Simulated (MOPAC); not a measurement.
**C5H8 (1,1-dimethylallene): PM3**

Aim: the adiabatic ionisation energy of C5H8 (1,1-dimethylallene) at PM3, from 2 runs. 

Program for the calculation: MOPAC 23.2.5.

16 further runs of the same task are left out: 16 set aside as unsound or not needed.

**What was measured.**

From NIST CCCBDB, for the gas: dipole moment 0.55 D.

The runs below are set against these values where they give the same quantity.

### 1 The system as given

C5H8 has 13 atoms, charge 0, and is taken as a singlet. As SMILES, `C=C=C(C)C`. All atoms were displaced at random from a relaxed shape. The run starts from this shape.

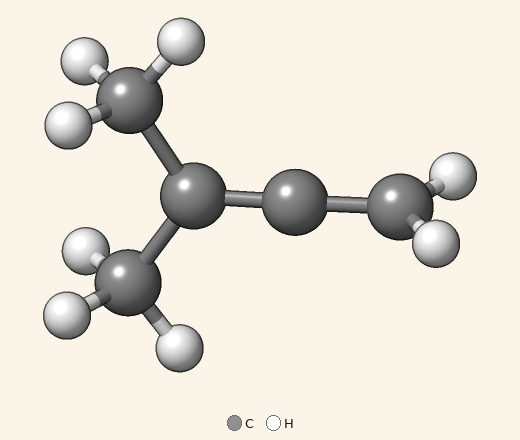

The structure, seen from a chosen angle (carbon grey, hydrogen white).

### 2 A geometry optimisation at PM3

Input file input.mop:

```
PM3 DISP BONDS CYCLES=300 GRADIENTS CHARGE=0 GNORM=0.05 AUX(PRECISION=6) THREADS=1
C5H8

C     -1.842853     0.666754    -1.404961
C     -0.829323     0.298696    -0.653123
C      0.124426    -0.068305     0.110540
C      0.842548     0.936290     1.020564
C      0.670791    -1.471866     0.127207
H     -2.835595     0.621994    -1.085848
H     -1.663207     1.051293    -2.415911
H      0.774998     0.574822     2.084190
H      0.402225     1.911785     0.962917
H      1.893480     0.984022     0.816107
H      0.582304    -1.904459     1.119317
H      1.734313    -1.497571    -0.138957
H      0.127267    -2.100642    -0.573427
```

Started as:

```console
$ mopac input.mop
```

input.out:

```text
MOPAC v23.2.5
PM3 CALCULATION RESULTS
[...]
 *  GNORM      - EXIT WHEN GRADIENT NORM DROPS BELOW 0.050
[...]
           Empirical Formula: C5 H8  =    13 atoms
      MOLECULAR POINT GROUP   :   C2v
[...]
 CYCLE:     1 TIME:   0.008 TIME LEFT:  2.00D  GRAD.:   159.481 HEAT:  33.37111
[...]
 CYCLE:    31 TIME:   0.000 TIME LEFT:  2.00D  GRAD.:     0.049 HEAT:  29.14690
[...]
     SCF FIELD WAS ACHIEVED
[...]
                              SUM =         29.14690 KCAL/MOL = FINAL HEAT OF FORMATION
          TOTAL ENERGY            =       -714.59954 EV
          ELECTRONIC ENERGY       =      -2698.50582 EV
          CORE-CORE REPULSION     =       1983.90628 EV
          COSMO AREA              =        125.93 SQUARE ANGSTROMS
          COSMO VOLUME            =        111.02 CUBIC ANGSTROMS
          GRADIENT NORM           =          0.04947          =       0.01372 PER ATOM
          IONIZATION POTENTIAL    =          9.441333 EV
          HOMO LUMO ENERGIES (EV) =         -9.441  1.021
          NO. OF FILLED LEVELS    =         14
          MOLECULAR WEIGHT        =         68.1182         POINT GROUP:  C2v
[...]
                             CARTESIAN COORDINATES
   1    C       -1.824029134     0.664301730    -1.408521619
   2    C       -0.839277800     0.304437495    -0.648789328
   3    C        0.156055968    -0.058904808     0.119528908
   4    C        0.832021073     0.907938278     1.025770705
   5    C        0.663425888    -1.457212360     0.126818776
   6    H       -2.859104588     0.614558520    -1.081052877
   7    H       -1.673547107     1.037058729    -2.418238187
   8    H        0.758925833     0.572880010     2.069242471
   9    H        0.396958341     1.913171884     0.965784847
  10    H        1.898455057     0.988788223     0.775553027
  11    H        0.571359125    -1.894755943     1.130080432
  12    H        1.725654818    -1.482570858    -0.151548578
  13    H        0.119042364    -2.104404570    -0.571765991
[...]
              NET ATOMIC CHARGES AND DIPOLE CONTRIBUTIONS
  ATOM NO.   TYPE          CHARGE      No. of ELECS.   s-Pop       p-Pop
    1          C          -0.080095        4.0801     1.14570     2.93439
    2          C          -0.193678        4.1937     1.21084     2.98284
    3          C          -0.057890        4.0579     1.16340     2.89449
    4          C          -0.057879        4.0579     1.12315     2.93473
    5          C          -0.057833        4.0578     1.12311     2.93473
    6          H           0.090994        0.9090     0.90901
    7          H           0.091028        0.9090     0.90897
    8          H           0.043926        0.9561     0.95607
    9          H           0.044789        0.9552     0.95521
   10          H           0.043973        0.9560     0.95603
   11          H           0.043976        0.9560     0.95602
   12          H           0.043910        0.9561     0.95609
[...]
 DIPOLE           X         Y         Z       TOTAL
 POINT-CHG.     0.199    -0.072     0.154     0.262
 HYBRID        -0.019     0.007    -0.014     0.024
 SUM            0.180    -0.066     0.140     0.237
[...]
 * JOB ENDED NORMALLY *
[...]
```

Wall time 0.12 s (1 thread of Arm Neoverse N1, shared host).

The path in brief:

| step | energy from the first frame kept (eV) | largest force (eV/Å) |
| --- | --- | --- |
| 0 | 0.0000 | 3.8096 |
| 2 | -0.1595 | 1.4123 |
| 4 | -0.1740 | 0.7256 |
| 6 | -0.1815 | 0.2728 |
| 8 | -0.1824 | 0.1984 |
| 10 | -0.1829 | 0.0756 |
| 12 | -0.1830 | 0.1022 |
| 14 | -0.1830 | 0.1006 |
| 16 | -0.1831 | 0.0248 |
| 18 | -0.1831 | 0.0068 |
| 20 | -0.1832 | 0.0069 |
| 22 | -0.1832 | 0.0075 |
| 24 | -0.1832 | 0.0047 |
| 26 | -0.1832 | 0.0063 |
| 28 | -0.1832 | 0.0021 |
| 30 | -0.1832 | 0.0011 |

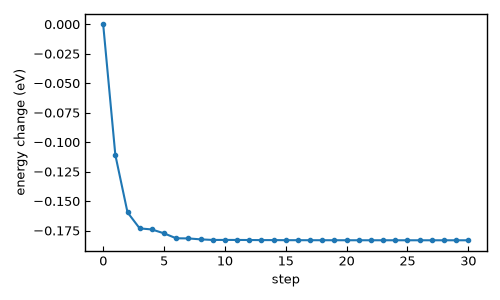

Energy along the run.

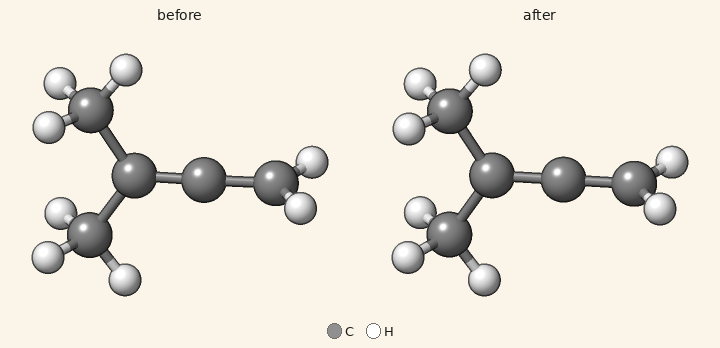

Before and after, at one scale.

After the run. Bond lengths: C1–C2 1.295 Å, C2–C3 1.309 Å, C3–C4 1.488 Å, C3–C5 1.488 Å, C1–H6 1.087 Å, C1–H7 1.087 Å, C4–H8 1.098 Å, C4–H9 1.097 Å, C4–H10 1.098 Å, C5–H11 1.098 Å, C5–H12 1.098 Å, C5–H13 1.097 Å. Some angles: C1–C2–C3 180.0°, C2–C3–C4 121.5°, C2–C3–C5 121.5°, C4–C3–C5 116.9°, C2–C1–H6 122.3°, C2–C1–H7 122.4°, C3–C4–H8 110.5°, C3–C4–H9 112.5°, C3–C4–H10 110.5°, C3–C5–H11 110.5°.

### 3 The doublet cation: a geometry optimisation at PM3

Input file c5h8.mop:

```
PM3 UHF DISP GNORM=0.05 CHARGE=1 CYCLES=300 THREADS=1 AUX(PRECISION=6)
C5H8

C     -1.824029 1     0.664302 1    -1.408522 1
C     -0.839278 1     0.304437 1    -0.648789 1
C      0.156056 1    -0.058905 1     0.119529 1
C      0.832021 1     0.907938 1     1.025771 1
C      0.663426 1    -1.457212 1     0.126819 1
H     -2.859105 1     0.614559 1    -1.081053 1
H     -1.673547 1     1.037059 1    -2.418238 1
H      0.758926 1     0.572880 1     2.069242 1
H      0.396958 1     1.913172 1     0.965785 1
H      1.898455 1     0.988788 1     0.775553 1
H      0.571359 1    -1.894756 1     1.130080 1
H      1.725655 1    -1.482571 1    -0.151549 1
H      0.119042 1    -2.104405 1    -0.571766 1
```

Started as:

```console
$ mopac c5h8.mop
```

c5h8.out, shortened:

```text
MOPAC v23.2.5
PM3 CALCULATION RESULTS
[...]
 *  GNORM      - EXIT WHEN GRADIENT NORM DROPS BELOW 0.050
[...]
           Empirical Formula: C5 H8  =    13 atoms
      MOLECULAR POINT GROUP   :   C2v
[...]
 CYCLE:     1 TIME:   0.008 TIME LEFT:  2.00D  GRAD.:   211.738 HEAT:  238.5340
[...]
 CYCLE:    31 TIME:   0.008 TIME LEFT:  2.00D  GRAD.:     0.044 HEAT:  233.0889
[...]
     SCF FIELD WAS ACHIEVED
[...]
                              SUM =        233.08888 KCAL/MOL = FINAL HEAT OF FORMATION
          TOTAL ENERGY            =       -705.75577 EV
          ELECTRONIC ENERGY       =      -2681.04991 EV
          CORE-CORE REPULSION     =       1975.29414 EV
          COSMO AREA              =        126.04 SQUARE ANGSTROMS
          COSMO VOLUME            =        111.14 CUBIC ANGSTROMS
          GRADIENT NORM           =          0.04366          =       0.01211 PER ATOM
          IONIZATION POTENTIAL    =         15.688041 EV
          ALPHA SOMO LUMO (EV)    =        -15.688 -6.434
          BETA  SOMO LUMO (EV)    =        -16.602 -8.227
          NO. OF ALPHA ELECTRONS  =         14
          NO. OF BETA  ELECTRONS  =         13
          MOLECULAR WEIGHT        =         68.1182         POINT GROUP:  C2v
[...]
                             CARTESIAN COORDINATES
[...]
              NET ATOMIC CHARGES AND DIPOLE CONTRIBUTIONS
  ATOM NO.   TYPE          CHARGE      No. of ELECS.   s-Pop       p-Pop
    1          C          -0.014723        4.0147     1.15981     2.85491
    2          C          -0.029426        4.0294     1.24542     2.78401
    3          C           0.302004        3.6980     1.19434     2.50365
    4          C          -0.163273        4.1633     1.13690     3.02637
    5          C          -0.163327        4.1633     1.13689     3.02644
    6          H           0.185697        0.8143     0.81430
    7          H           0.185705        0.8143     0.81429
    8          H           0.125370        0.8746     0.87463
    9          H           0.097808        0.9022     0.90219
   10          H           0.125475        0.8745     0.87453
   11          H           0.125702        0.8743     0.87430
   12          H           0.125192        0.8748     0.87481
[...]
                    (S**2)  =    0.785621
[...]
 * JOB ENDED NORMALLY *
[...]
```

Wall time 0.14 s (1 thread of Arm Neoverse N1, shared host).

The path in brief:

```csv
step,energy from the first frame kept (eV),largest force (eV/Å)
0,0.0000,6.3114
2,-0.2202,0.4319
4,-0.2275,0.3709
6,-0.2317,0.3377
8,-0.2351,0.1269
10,-0.2357,0.0982
12,-0.2358,0.1065
14,-0.2360,0.0214
16,-0.2361,0.0117
18,-0.2361,0.0065
20,-0.2361,0.0069
22,-0.2361,0.0032
24,-0.2361,0.0048
26,-0.2361,0.0015
28,-0.2361,0.0012
30,-0.2361,0.0008
```

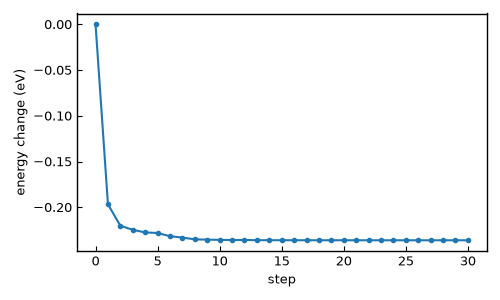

Energy along the run.

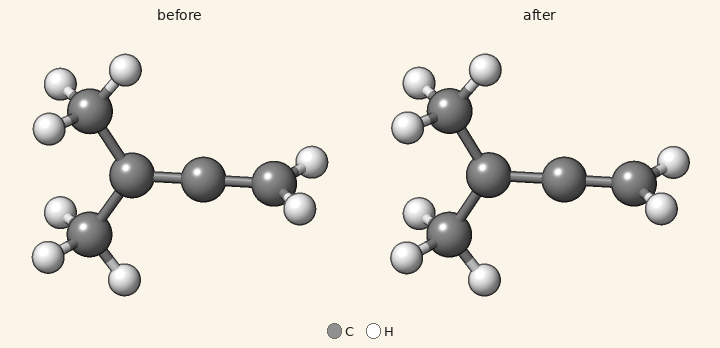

Before and after, at one scale.

After the run. Bond lengths: C1–C2 1.278 Å, C2–C3 1.385 Å, C3–C4 1.463 Å, C3–C5 1.463 Å, C1–H6 1.098 Å, C1–H7 1.098 Å, C4–H8 1.105 Å, C4–H9 1.099 Å, C4–H10 1.105 Å, C5–H11 1.105 Å, C5–H12 1.105 Å, C5–H13 1.099 Å. Some angles: C1–C2–C3 180.0°, C2–C3–C4 119.6°, C2–C3–C5 119.6°, C4–C3–C5 120.8°, C2–C1–H6 123.9°, C2–C1–H7 123.9°, C3–C4–H8 110.6°, C3–C4–H9 114.2°, C3–C4–H10 110.6°, C3–C5–H11 110.6°.

### 4 Summary of results

At PM3:

| quantity | value |
| --- | --- |
| run 1, PM3: total energy at the end | -26.26105 Eh |
| run 1, PM3: dipole moment | 0.24 D |
| run 1, PM3: HOMO energy | -9.44 eV |
| run 1, PM3: LUMO energy | 1.02 eV |
| run 1, PM3: HOMO–LUMO gap | 10.46 eV |
| run 1, PM3: heat of formation | 29.1 kcal/mol |
| doublet cation: total energy at the end | -25.93605 Eh |
| doublet cation: HOMO energy (over α and β) | -15.69 eV |
| doublet cation: LUMO energy (over α and β) | -8.23 eV |
| doublet cation: heat of formation | 233.1 kcal/mol |
| doublet cation: ⟨S²⟩ | 0.786 |
| adiabatic ionisation energy (to the doublet cation, no zero-point term) | 8.844 eV |

**Reading.** The adiabatic ionisation energy (to the doublet cation, no zero-point term) is 8.84 eV (853 kJ/mol). The optimisation (run 1, PM3) took 30 steps and changed the energy by -0.183 eV. The measured dipole moment is 0.55 D (NIST CCCBDB); the computed value is 0.31 D (57 %) too low. The optimisation (doublet cation) took 30 steps and changed the energy by -0.236 eV.
